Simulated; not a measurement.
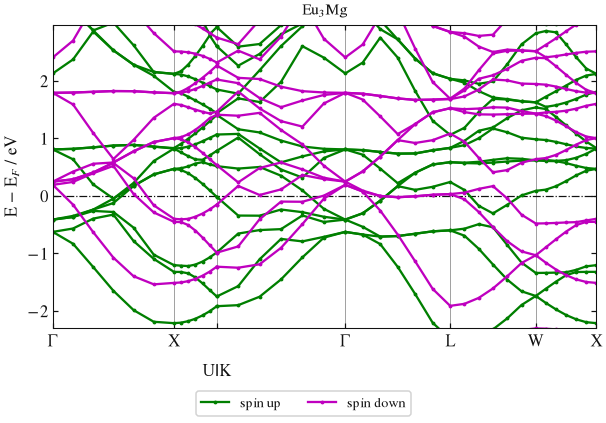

Band structure. Energies are counted from the Fermi level. The path has few k points, so lines between them are rough.

> What lattice type does the k path imply?

A face-centred cubic lattice: the path Γ–X–U|K–Γ–L–W–X runs through the special points of its Brillouin zone.

The input:

```
crystal:
  lattice:
    - [0.0, 4.2053446697, 4.2053446697]
    - [4.2053446697, 0.0, 4.2053446697]
    - [4.2053446697, 4.2053446697, 0.0]
  atoms:
    - { symbol: Eu, position: [0.25, 0.25, 0.25], spin: 7.87 }
    - { symbol: Eu, position: [0.5, 0.5, 0.5], spin: 7.92 }
    - { symbol: Eu, position: [0.75, 0.75, 0.75], spin: 7.87 }
    - { symbol: Mg, position: [0.0, 0.0, 0.0] }
basis:
  ecutwfc: 420
  ecutrho_ratio: 4
kpoints:
  mp_grid: { grid: [6, 6, 6] }
  band_path:
    path:
      - [[0.0, 0.0, 0.0], [0.5, 0.0, 0.5], [0.625, 0.25, 0.625]]
      - [[0.375, 0.375, 0.75], [0.0, 0.0, 0.0], [0.5, 0.5, 0.5], [0.5, 0.25, 0.75], [0.5, 0.0, 0.5]]
    npoints: 6
hamiltonian:
  xc: lda
  hubbard: { sites: [{ species: Eu, l: f, u_eff: 6.0 }] }
scf:
  occupations: { method: gaussian, width: 0.05 }
  lower_state_search: "off"
output:
  forces: true
  stress: true
  eigenvalues: true
  populations: true
  hubbard: { sites: [{ species: Eu, l: f }] }
  eigenstates:
    nscf_kmesh: { grid: [6, 6, 6] }
    top_band: c93
    exchange_couplings: { magnetic: [{ site: 0 }, { site: 1 }, { site: 2 }] }
    magnetocrystalline_anisotropy: {}
magnetization:
  spin_polarized: true
checkpoint:
  read: start.run
  write: ck
  compress: false
  write_wavefunctions: false
  write_every: 100000
```

Command:
```bash
dft run input.yaml --threads 4 --pin off --max-ram 9216MiB --backend cpu --events-out ev --progress --plain --runs-dir out
```

> Metal, semiconductor or insulator?

A metal: bands cross the Fermi level along this path.

> Which levels at X lie nearest to the Fermi level?

At X the nearest levels lie 0.40 eV below and 0.47 eV above the Fermi level.

Spin-orbit coupling is left out, which matters for Eu.

The run behind this (4 atoms in its input, 3 SCF iterations) took 64 s on 4 threads of Intel Xeon Platinum 8488C (Sapphire Rapids), with a peak memory of 2.5 GiB. The host was shared with other jobs. The program was a development build.
